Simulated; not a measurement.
## Al_i (4-fold void) (+1) in a 54-atom cell of AlN (F-43m)

How does the lattice of AlN (F-43m) respond to Al_i (4-fold void) at charge +1, and which states lie at the filling edge? The model is a cell of 54 host atoms with 1 Al put in.

Method: plane-wave PAW DFT, r2SCAN and PBEsol; relaxation and single points of a defect supercell at fixed charge in a uniform background.

**1. The structure**

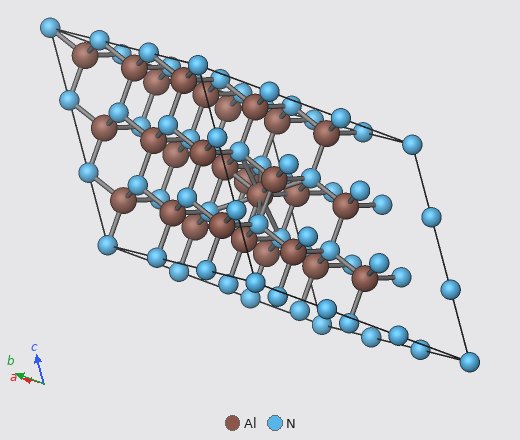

The starting structure, seen from a free direction (aluminium brown, nitrogen blue). Bonds to atoms that aren't drawn are left out. Some periodic images of atoms are drawn too.

The cell holds 55 atoms: 28 Al and 27 N. Cell: a = 9.269 Å, b = 9.269 Å, c = 9.269 Å, α = 60.0°, β = 60.0°, γ = 60.0°. It derives from AlN (space group F-43m). Nearest the centre at fractional (0.250, 0.917, 0.250): Al55 at 0.00 Å, Al21 at 1.89 Å, Al19 at 1.89 Å, Al3 at 1.89 Å, Al33 at 1.89 Å, N20 at 2.18 Å, N4 at 2.18 Å, N2 at 2.18 Å. The cell carries charge +1.

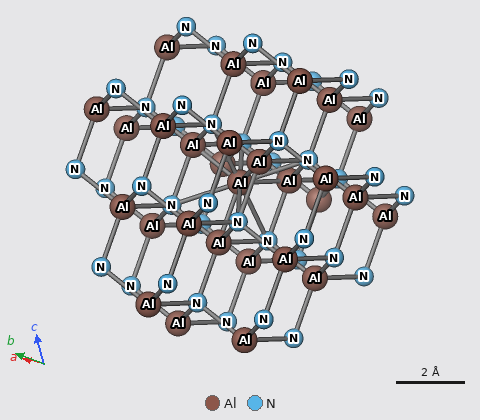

The atoms within 5 Å of the centre.

As a file:

```xyz
55
Lattice="0.0000 6.5542 6.5542 6.5542 0.0000 6.5542 6.5542 6.5542 0.0000" Properties=species:S:1:pos:R:3 pbc="T T T"
Al    0.0000    0.0000    0.0000
N     1.0924    1.0924    1.0924
Al    2.1847    2.1847    0.0000
N     3.2771    3.2771    1.0924
Al    4.3695    4.3695    0.0000
N     5.4618    5.4618    1.0924
Al    2.1847    0.0000    2.1847
N     3.2771    1.0924    3.2771
Al    4.3695    2.1847    2.1847
N     5.4618    3.2771    3.2771
Al    6.5542    4.3695    2.1847
N     7.6466    5.4618    3.2771
Al    4.3695    0.0000    4.3695
N     5.4618    1.0924    5.4618
Al    6.5542    2.1847    4.3695
N     7.6466    3.2771    5.4618
Al    8.7389    4.3695    4.3695
N     9.8313    5.4618    5.4618
Al    0.0000    2.1847    2.1847
N     1.0924    3.2771    3.2771
Al    2.1847    4.3695    2.1847
N     3.2771    5.4618    3.2771
Al    4.3695    6.5542    2.1847
N     5.4618    7.6466    3.2771
Al    2.1847    2.1847    4.3695
N     3.2771    3.2771    5.4618
Al    4.3695    4.3695    4.3695
N     5.4618    5.4618    5.4618
Al    6.5542    6.5542    4.3695
N     7.6466    7.6466    5.4618
Al    4.3695    2.1847    6.5542
N     5.4618    3.2771    7.6466
Al    6.5542    4.3695    6.5542
N     7.6466    5.4618    7.6466
Al    8.7389    6.5542    6.5542
N     9.8313    7.6466    7.6466
Al    0.0000    4.3695    4.3695
N     1.0924    5.4618    5.4618
Al    2.1847    6.5542    4.3695
N     3.2771    7.6466    5.4618
Al    4.3695    8.7389    4.3695
N     5.4618    9.8313    5.4618
Al    2.1847    4.3695    6.5542
N     3.2771    5.4618    7.6466
Al    4.3695    6.5542    6.5542
N     5.4618    7.6466    7.6466
Al    6.5542    8.7389    6.5542
N     7.6466    9.8313    7.6466
Al    4.3695    4.3695    8.7389
N     5.4618    5.4618    9.8313
Al    6.5542    6.5542    8.7389
N     7.6466    7.6466    9.8313
Al    8.7389    8.7389    8.7389
N     9.8313    9.8313    9.8313
Al    7.6466    3.2771    7.6466
```

Screening for the image-charge correction: ε∞ = 4.64, ε0 = 8.51, computed on the host (DFPT, PBEsol, on the r2SCAN cell), and a cell off the functional's own equilibrium shifts the ionic part.

The cell's shortest repeat is 9.3 Å.

**2. Relaxation, r2SCAN**

Random displacements of about 0.05 Å break the site symmetry at the start, so that the relaxation can reach a distorted minimum if there is one. Forces are taken at one point at (¼, ¼, ¼). The cell holds 1 electron fewer than the neutral one, with a uniform background that keeps it neutral on the whole.

qp1.relax/input.yaml

```yaml
crystal:
  lattice:
    - [0.0, 2.18472995, 2.18472995]
    - [2.18472995, 0.0, 2.18472995]
    - [2.18472995, 2.18472995, 0.0]
  atoms:
    - { symbol: Al, position: [0.0, 0.0, 0.0] }
    - { symbol: "N", position: [0.25, 0.25, 0.25] }
  supercell: [3, 3, 3]
  defects: [{ interstitial: { symbol: Al, position: [0.25, 0.916667, 0.25] } }]
total_charge: 1
basis:
  ecutwfc: 500
  xc_grid: 2
hamiltonian:
  xc: r2scan
  pseudopotentials: { kind: paw, paw: { folder: soft_1 } }
kpoints:
  mp_grid: { grid: [1, 1, 1], shift: [0.25, 0.25, 0.25] }
scf:
  occupations: { method: fixed }
  max_iter: 100
output:
  forces: true
  charged_corrections: { epsilon: 4.64, static_epsilon: 8.51 }
relax:
  f_tol: 0.02
  max_steps: 80
  random_displacement: { amplitude: 0.05, seed: 7515 }
checkpoint:
  write: "../qp1.relax.run"
  compress: false
  write_wavefunctions: true
  write_every: 100000
```

Command:

```console
$ dft run input.yaml --threads 4 --pin off --max-ram 7536MiB --backend cpu --events-out ev --progress --plain --runs-dir out
```

Numbers of over 12 decimals in the logs are rounded to 6 here.

The program printed:

```text
[... repeated set-up lines and file paths are left out, and long positions are rounded to six places ...]
Engine: dft, aarch64-unknown-linux-gnu
Pseudopotentials: kind: paw
Pseudopotential: Al, paw, valence charge 3, recommended cutoff 500 eV (meta_gga), soft_1/Al.paw
Pseudopotential: N, paw, valence charge 5, recommended cutoff 500 eV (meta_gga), soft_1/N.paw
Functional definition: r2SCAN
  parameter k0 = 0.174
  parameter k1 = 0.065
  parameter a1 = 4.9479
  exchange = r2scan_x(k0 = k0, k1 = k1, a1 = a1)
  correlation = r2scan_c
Crystal: 55 atoms, lattice volume = 563.102 Å³
Basis set: ecut = 500 eV, 14331 PW (Γ), exchange–correlation on 144×144×144 points (8 copies of the dense FFT grid, shifted against one another)
Bands: 164, of which v1, the nominal top of the filled ones, is band 109 counted from 1 (108 counted from 0)
Symmetry: 1 space group operations
k-points: 1
Non-local potential: Al, projectors of the file, l = 0: 2, l = 1: 2, l = 2: 1
Non-local potential: N, projectors of the file, l = 0: 2, l = 1: 2, l = 2: 1
PAW form: soft (Blöchl's): semilocal exchange-correlation on the pseudo side does not see the compensation charge
PAW frozen core: Al, regenerated for the run's functional (the file was generated under x = pbe(κ = 0.804, μ = 0.219515), c = pbe(β = 0.066725))
PAW frozen core: N, regenerated for the run's functional (the file was generated under x = pbe(κ = 0.804, μ = 0.219515), c = pbe(β = 0.066725))
PAW one-centre angular grid: Al, 302 points (default); XC on 160 Gauss nodes
PAW one-centre angular grid: N, 302 points (default); XC on 160 Gauss nodes
Initial density: superposition of atomic densities (chi_scale 0.1, normalization cell, long waves kept (reshape's long-wave potential 0.13 eV rms))
Initial wavefunctions: pseudopotential atomic-orbital guess
Functional: x = r2scan, c = r2scan; τ floored in thin density (d = 2e-4 eV/Å³)
SCF iter   1: F=—  HF=-25626.728007 eV  |F-HF|=—  |Δ(HF+E_count)|=         —  Δρ=1.39e-1  dr2=1.35e2  dr2_τ=1.51e1  ethr=3.10e-3  ⟨swp⟩=4.0  Hψ=564  notcnv=0  defer=52
preconditioner: auto → Resta (q_TF=auto, 2.329 Å⁻¹)  ε∞=3.3  [insulator: Δε(μ)=2.423 eV  Ē_g=15.192 eV  n_scr=112 (ndim 8)  ℏωp=23.1 eV  f_vac=0.000  ε∞_Penn≈3.3]
SCF iter   2: F=—  HF=-25593.039883 eV  |F-HF|=—  |Δ(HF+E_count)|=    3.37e1  Δρ=4.81e-2  dr2=9.99e0  dr2_τ=2.89e0  ethr=3.10e-3  ⟨swp⟩=4.0  Hψ=297  notcnv=0  defer=51
SCF iter   3: F=—  HF=-25595.291714 eV  |F-HF|=—  |Δ(HF+E_count)|=    2.25e0  Δρ=2.42e-2  dr2=2.16e0  dr2_τ=1.20e-1  ethr=3.10e-3  ⟨swp⟩=3.0  Hψ=227  notcnv=0  defer=52
SCF iter   4: F=—  HF=-25595.572865 eV  |F-HF|=—  |Δ(HF+E_count)|=   2.81e-1  Δρ=2.54e-3  dr2=3.22e-2  dr2_τ=3.99e-3  ethr=9.89e-4  ⟨swp⟩=3.0  Hψ=268  notcnv=0  defer=51
SCF iter   5: F=—  HF=-25595.577613 eV  |F-HF|=—  |Δ(HF+E_count)|=   4.75e-3  Δρ=7.85e-4  dr2=2.88e-3  dr2_τ=3.52e-4  ethr=1.48e-5  ⟨swp⟩=3.0  Hψ=202  notcnv=0  defer=53
SCF iter   6: F=—  HF=-25595.578144 eV  |F-HF|=—  |Δ(HF+E_count)|=   5.32e-4  Δρ=4.24e-4  dr2=1.02e-3  dr2_τ=1.47e-4  ethr=1.32e-6  ⟨swp⟩=2.0  Hψ=272  notcnv=0  defer=53
SCF iter   7: F=—  HF=-25595.578001 eV  |F-HF|=—  |Δ(HF+E_count)|=   1.43e-4  Δρ=6.74e-5  dr2=2.67e-5  dr2_τ=1.80e-6  ethr=4.66e-7  ⟨swp⟩=2.0  Hψ=222  notcnv=0  defer=53
SCF iter   8: F=-25595.578006 eV  HF=-25595.578008 eV  |F-HF|=2.81e-6  |Δ(HF+E_count)|=   7.43e-6  Δρ=2.77e-5  dr2=4.33e-6  dr2_τ=5.99e-7  ethr=4.59e-9  ⟨swp⟩=4.0  Hψ=465  notcnv=0
SCF 1 converged in 8 iterations: F = -25595.578006 eV  dr2 = 4.33e-6
  greatest PAW one-centre occupation: 0.828 electrons in one spin orbital (limit 2), on the Al atom at site 54 (counted from 0), in its partial waves of l = 0
relax step   1: F+E_penalty+E_count = -25595.57800568 eV  Δ(F+E_penalty+E_count) = +0.000e0 eV  max|allowed force component| = 8.297e0 eV/Å  Δτ_max = 0.0000 Å  (8 SCF iters, dr2 threshold 1.00e-5 eV, accepted)
[... the SCF cycles and remarks between the steps are left out from here to the last step ...]
relax step   2: F+E_penalty+E_count = -25602.18878170 eV  Δ(F+E_penalty+E_count) = -6.611e0 eV  max|allowed force component| = 3.290e0 eV/Å  Δτ_max = 0.1903 Å  (6 SCF iters, dr2 threshold 1.00e-4 eV, accepted)
relax step   3: F+E_penalty+E_count = -25603.77502334 eV  Δ(F+E_penalty+E_count) = -1.586e0 eV  max|allowed force component| = 1.134e0 eV/Å  Δτ_max = 0.2000 Å  (6 SCF iters, dr2 threshold 1.00e-4 eV, accepted)
relax step   4: F+E_penalty+E_count = -25603.84963318 eV  Δ(F+E_penalty+E_count) = -7.461e-2 eV  max|allowed force component| = 1.162e0 eV/Å  Δτ_max = 0.2000 Å  (6 SCF iters, dr2 threshold 1.00e-4 eV, accepted)
relax step   5: F+E_penalty+E_count = -25604.19943924 eV  Δ(F+E_penalty+E_count) = -3.498e-1 eV  max|allowed force component| = 5.145e-1 eV/Å  Δτ_max = 0.1017 Å  (6 SCF iters, dr2 threshold 1.00e-4 eV, accepted)
relax step   6: F+E_penalty+E_count = -25604.68339123 eV  Δ(F+E_penalty+E_count) = -4.840e-1 eV  max|allowed force component| = 9.780e-1 eV/Å  Δτ_max = 0.2000 Å  (6 SCF iters, dr2 threshold 5.19e-5 eV, accepted)
relax step   7: F+E_penalty+E_count = -25604.50589801 eV  Δ(F+E_penalty+E_count) = +1.775e-1 eV  max|allowed force component| = 1.793e0 eV/Å  Δτ_max = 0.1955 Å  (6 SCF iters, dr2 threshold 1.00e-4 eV, rejected (line search))
relax step   8: F+E_penalty+E_count = -25604.51087961 eV  Δ(F+E_penalty+E_count) = +1.725e-1 eV  max|allowed force component| = 1.303e0 eV/Å  Δτ_max = 0.0947 Å  (8 SCF iters, rejected (line search))
relax step   9: F+E_penalty+E_count = -25604.88794738 eV  Δ(F+E_penalty+E_count) = -2.046e-1 eV  max|allowed force component| = 3.047e-1 eV/Å  Δτ_max = 0.0452 Å  (8 SCF iters, accepted)
relax step  10: F+E_penalty+E_count = -25604.96014808 eV  Δ(F+E_penalty+E_count) = -7.220e-2 eV  max|allowed force component| = 4.376e-1 eV/Å  Δτ_max = 0.1000 Å  (6 SCF iters, dr2 threshold 9.01e-6 eV, accepted)
relax step  11: F+E_penalty+E_count = -25604.93735119 eV  Δ(F+E_penalty+E_count) = +2.280e-2 eV  max|allowed force component| = 6.863e-1 eV/Å  Δτ_max = 0.1500 Å  (6 SCF iters, dr2 threshold 1.86e-5 eV, rejected (line search))
relax step  12: F+E_penalty+E_count = -25605.00204429 eV  Δ(F+E_penalty+E_count) = -4.190e-2 eV  max|allowed force component| = 2.246e-1 eV/Å  Δτ_max = 0.0750 Å  (7 SCF iters, accepted)
relax step  13: F+E_penalty+E_count = -25605.01099546 eV  Δ(F+E_penalty+E_count) = -8.951e-3 eV  max|allowed force component| = 3.024e-1 eV/Å  Δτ_max = 0.0750 Å  (6 SCF iters, dr2 threshold 1.33e-5 eV, accepted)
relax step  14: F+E_penalty+E_count = -25605.01973598 eV  Δ(F+E_penalty+E_count) = -8.741e-3 eV  max|allowed force component| = 1.196e-1 eV/Å  Δτ_max = 0.0130 Å  (4 SCF iters, dr2 threshold 2.41e-5 eV, accepted)
relax step  15: F+E_penalty+E_count = -25605.01881701 eV  Δ(F+E_penalty+E_count) = +9.190e-4 eV  max|allowed force component| = 2.364e-1 eV/Å  Δτ_max = 0.0564 Å  (6 SCF iters, dr2 threshold 2.24e-6 eV, rejected (line search))
relax step  16: F+E_penalty+E_count = -25605.02306026 eV  Δ(F+E_penalty+E_count) = -3.324e-3 eV  max|allowed force component| = 4.191e-2 eV/Å  Δτ_max = 0.0275 Å  (7 SCF iters, accepted)
relax step  17: F+E_penalty+E_count = -25605.01883932 eV  Δ(F+E_penalty+E_count) = +4.221e-3 eV  max|allowed force component| = 1.694e-1 eV/Å  Δτ_max = 0.0363 Å  (7 SCF iters, rejected (line search))
relax step  18: F+E_penalty+E_count = -25605.02356430 eV  Δ(F+E_penalty+E_count) = -5.040e-4 eV  max|allowed force component| = 3.714e-2 eV/Å  Δτ_max = 0.0173 Å  (7 SCF iters, accepted)
SCF iter   1: F=—  HF=-25605.024435 eV  |F-HF|=—  |Δ(HF+E_count)|=         —  Δρ=5.53e-4  dr2=1.74e-3  dr2_τ=3.36e-3  ethr=1.32e-5  ⟨swp⟩=5.0  Hψ=328  notcnv=0  defer=53
SCF iter   2: F=—  HF=-25605.024278 eV  |F-HF|=—  |Δ(HF+E_count)|=   1.57e-4  Δρ=2.92e-4  dr2=3.84e-4  dr2_τ=1.87e-5  ethr=7.97e-7  ⟨swp⟩=3.0  Hψ=266  notcnv=0  defer=52
SCF iter   3: F=—  HF=-25605.024240 eV  |F-HF|=—  |Δ(HF+E_count)|=   3.76e-5  Δρ=1.02e-4  dr2=5.47e-5  dr2_τ=9.65e-6  ethr=1.76e-7  ⟨swp⟩=2.0  Hψ=195  notcnv=0  defer=51
SCF iter   4: F=—  HF=-25605.024022 eV  |F-HF|=—  |Δ(HF+E_count)|=   2.18e-4  Δρ=2.32e-5  dr2=2.05e-6  dr2_τ=1.77e-7  ethr=2.51e-8  ⟨swp⟩=2.0  Hψ=211  notcnv=0  defer=51
SCF iter   5: F=—  HF=-25605.024023 eV  |F-HF|=—  |Δ(HF+E_count)|=   9.95e-7  Δρ=6.70e-6  dr2=2.21e-7  dr2_τ=3.46e-8  ethr=9.42e-10  ⟨swp⟩=2.0  Hψ=222  notcnv=0  defer=51
SCF iter   6: F=-25605.024023 eV  HF=-25605.024023 eV  |F-HF|=1.00e-8  |Δ(HF+E_count)|=   3.37e-8  Δρ=2.17e-6  dr2=2.38e-8  dr2_τ=4.14e-9  ethr=4.59e-11  ⟨swp⟩=4.0  Hψ=388  notcnv=0
SCF 19 converged in 6 iterations: F = -25605.024023 eV  dr2 = 2.38e-8
relax step  19: F+E_penalty+E_count = -25605.02402302 eV  Δ(F+E_penalty+E_count) = -4.587e-4 eV  max|allowed force component| = 1.474e-2 eV/Å  Δτ_max = 0.0183 Å  (6 SCF iters, accepted)
NSCF: frozen V_eff on 1 k-points
the band table was solved once a step of the walk had ended and its energy, with any forces and stress, was formed, with the checks that follow a solve (950 applications of the Hamiltonian). They found nothing against the state; [...]
iter 1 solved again at ethr=1.09e-11 eV; its pass at ethr=3.10e-3 eV (dr2=2.38e-8 eV) is discarded
SCF iter   1: F=—  HF=-25605.024023 eV  |F-HF|=—  |Δ(HF+E_count)|=         —  Δρ=2.17e-6  dr2=2.38e-8  dr2_τ=4.12e-9  ethr=1.09e-11  ⟨swp⟩=1.0  Hψ=457  notcnv=0
SCF iter   2: F=-25605.024023 eV  HF=-25605.024023 eV  |F-HF|=1.79e-9  |Δ(HF+E_count)|=   1.58e-9  Δρ=7.78e-7  dr2=2.78e-9  dr2_τ=5.66e-10  ethr=1.09e-11  ⟨swp⟩=3.0  Hψ=382  notcnv=0
SCF 20 converged in 2 iterations: F = -25605.024023 eV  dr2 = 2.78e-9
NSCF: frozen V_eff on 1 k-points
the band table was solved once a step of the walk had ended and its energy, with any forces and stress, was formed, with the checks that follow a solve (638 applications of the Hamiltonian). They found nothing against the state; [...]
SCF converged after 2 iterations
Free energy (F): -25605.024023 eV
Harris-Foulkes:  -25605.024023 eV  (|F-HF|=1.79e-9)
Internal energy: -25605.024023 eV  (E = F + TS)
E sigma→0 (E₀):  -25605.024023 eV
Fermi energy:    9.796367 eV
--- Per-component energies (eV) ---
  E_band       = 374.850972
  E_kinetic    = 4302.217702
  E_local      = -5668.789567  (includes V_loc(G=0)·N_el)
  E_nonlocal   = 1191.815535
  E_hartree    = 2130.744807
  E_xc         = -2633.608051
  E_vxc        = -3211.628022  (∫ρ·V_xc dr)
  E_paw        = -16812.781567  (= ΣΔE_a)
  E_vpaw       = -671.019444  (= ΣTr[D̂ρ^β])
  E_aug_tail   = 0.000013  (compensation charges beyond the density's cutoff)
  E_vtau       = 170.765195  (kinetic-family band-sum trace: ∫τ·v_τ [+ j·A + Jᵃ·Aᵃ] dr)
  E_ewald      = -8112.141618
  E_core_change = -2.481276  (= ΣΔE_core)
  E_smearing   = -0.000000  (= −TS)
  E_closure    = -0.000000  (closes the sum)
  E_deformation_potential = 17.640266  (in the stress; not in F)
  Σ components = -25605.024023   (vs F -25605.024023, Δ=0.00e0)
--- Forces (eV/Å), atoms counted from 1 ---
  atom   1  Al    -0.00204813    -0.00312670     0.00060005
  atom   2  N      0.00308059     0.00203450     0.00145043
  atom   3  Al     0.00683738    -0.00023334    -0.00300233
  atom   4  N     -0.00024886     0.00552615     0.00491604
  [... 14 atoms left out ...]
  atom  19  Al    -0.00181445    -0.00474366    -0.00011016
  atom  20  N      0.00302910     0.00410725     0.00154299
  atom  21  Al     0.00221187     0.00287410    -0.00409373
  [... 10 atoms left out ...]
  atom  32  N     -0.00057097     0.00303707    -0.00095844
  atom  33  Al    -0.00122952     0.00194166    -0.00232356
  atom  34  N      0.00052093    -0.00303823     0.00264868
  [... 20 atoms left out ...]
  atom  55  Al     0.00108014     0.00314624    -0.00048772
  max |Σ_I F_I| component: 1.30e-2 eV/Å
--- Charged-cell corrections in eV (Makov–Payne, q = +1.000 e, ε = 8.510) ---
  F (periodic)     = -25605.024023  (uncorrected; the corrections below are reported, never added to it)
  E_corr1          = +0.295917  (monopole, q²α_M/2εL)
  F Makov-Payne    = -25604.728106  (F + E_corr1; no measured alignment; for a localised charge, not one spread in a band: unchecked)
  no potential alignment in this run, which stands beside a crystal: run the host's input off dft write-host-input, and read the two finished runs by dft place-levels (neither reads a slab, a wire or a sheet, whose cell leaves a vacuum)
--- Band table (eV) ---
  k-point 0: bands = ["-8.9012", "-8.1512", "-7.9152", "-7.7148", [... 156 left out ...] "18.4120", "18.5417", "18.6469", "18.8858"]
--- Relaxed structure (19 steps of the walk, 14 accepted, 0 SCFs on fresh bases) ---
  F+E_penalty+E_count = -25605.02402302 eV   max|allowed force component| = 1.474e-2 eV/Å
  atoms:
    - { symbol: Al, position: [-0.000376, -0.004029, 0.006483] }
    - { symbol: N, position: [0.103332, 0.078023, 0.075427] }
    - { symbol: Al, position: [-0.003512, -0.008057, 0.357176] }
    - { symbol: N, position: [0.059825, 0.090298, 0.448577] }
    [... 14 atoms left out ...]
    - { symbol: Al, position: [0.353233, 0.019917, -0.089924] }
    - { symbol: N, position: [0.425725, 0.092924, 0.021217] }
    - { symbol: Al, position: [0.304735, -0.028143, 0.398458] }
    [... 10 atoms left out ...]
    - { symbol: N, position: [0.410849, 0.770568, 0.075457] }
    - { symbol: Al, position: [0.324792, 0.663854, 0.357214] }
    - { symbol: N, position: [0.423155, 0.727018, 0.448758] }
    [... 20 atoms left out ...]
    - { symbol: Al, position: [0.290402, 0.957950, 0.175326] }
```

Elapsed: 2 min, on 4 threads of Arm Neoverse V2, shared host; peak memory 1.1 GiB; 7.8 min of CPU time.

The steps of the relaxation:

```
step  energy less that of the first step (eV)  largest force component (eV/Å)
   1                                   0.0000                          8.2970
   2                                  -6.6108                          3.2900
   3                                  -8.1970                          1.1343
   4                                  -8.2716                          1.1617
   5                                  -8.6214                          0.5145
   6                                  -9.1054                          0.9780
   7                                  -8.9279                          1.7933
   8                                  -8.9329                          1.3026
   9                                  -9.3099                          0.3047
  10                                  -9.3821                          0.4376
  11                                  -9.3593                          0.6863
  12                                  -9.4240                          0.2246
  13                                  -9.4330                          0.3024
  14                                  -9.4417                          0.1196
  15                                  -9.4408                          0.2364
  16                                  -9.4451                          0.0419
  17                                  -9.4408                          0.1694
  18                                  -9.4456                          0.0371
  19                                  -9.4460                          0.0147
```

Relaxation steps 7, 8, 11, 15, 17 were tried and not accepted.

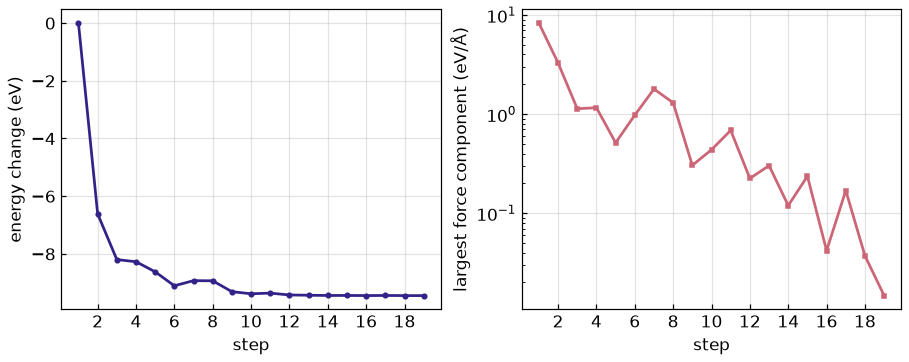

Energy and largest force along the relaxation.

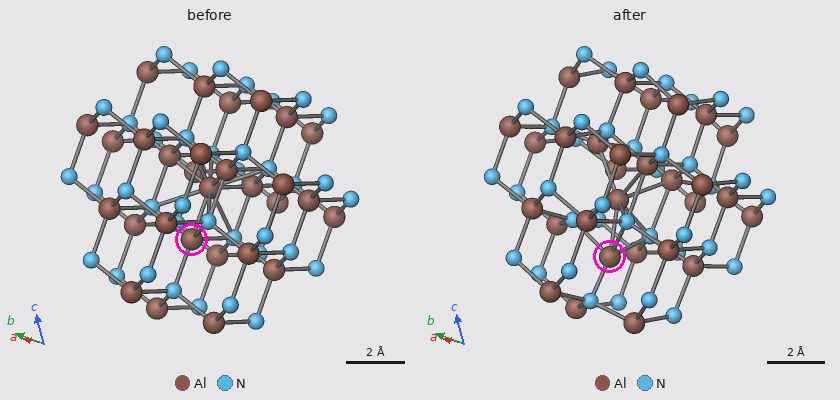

Before and after: the atoms that start within 5 Å of the centre. Al19, which moves most, is ringed if it is among them.

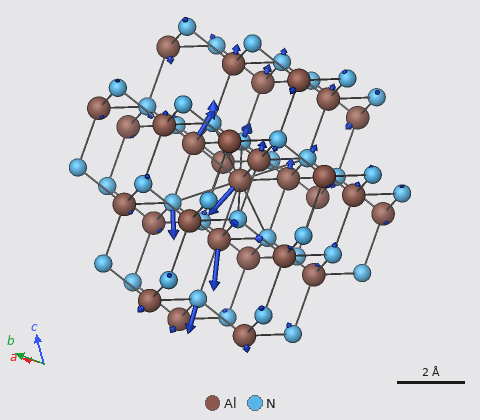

Displacements in the relaxation from the typed sites near the centre, exaggerated, the mean shift taken out; the longest in the cell stands for 0.70 Å.

The atoms that moved most (Å, from the sites as typed, ahead of the random displacement, the mean shift of all atoms taken out):

```
atom      dx      dy      dz  length
Al19  -0.461  -0.458   0.253   0.697
Al55  -0.221  -0.223   0.527   0.614
Al21   0.240   0.241  -0.380   0.510
 N20  -0.347  -0.347   0.114   0.503
 N24  -0.291  -0.291   0.254   0.484
 N34   0.057   0.254  -0.116   0.285
  N4   0.252   0.056  -0.116   0.284
Al33   0.136   0.102  -0.082   0.189
```

The largest force component ends at 0.0147 eV/Å, within the tolerance of 0.02 eV/Å. The energy fell by 9.45 eV, counted from the randomly displaced start.

Neighbours of Al55 at the end:

```
atom  distance (Å)
 N20         1.780
  N2         1.936
 N32         1.938
Al19         2.050
Al21         2.207
 Al3         2.333
Al33         2.334
  N4         2.749
 N34         2.753
```

(Continued in part 2 of 2.)

[Logs are printed without paths, hosts, clocks, repeated set-up lines and the standing remarks that a program may print on its own settings, such as how far it seeks lower states.]

[Hosts, paths, dates, database ids (printed as entryN), source tags and the programs' standing remarks are cut or masked in the printed files.]

[A defect's name tells the site on which it was built; relaxed atoms can leave that site.]

[For some hosts the program warned that the k-mesh of the response run may be too coarse for force constants and the static dielectric constant; such warnings are not shown here.]
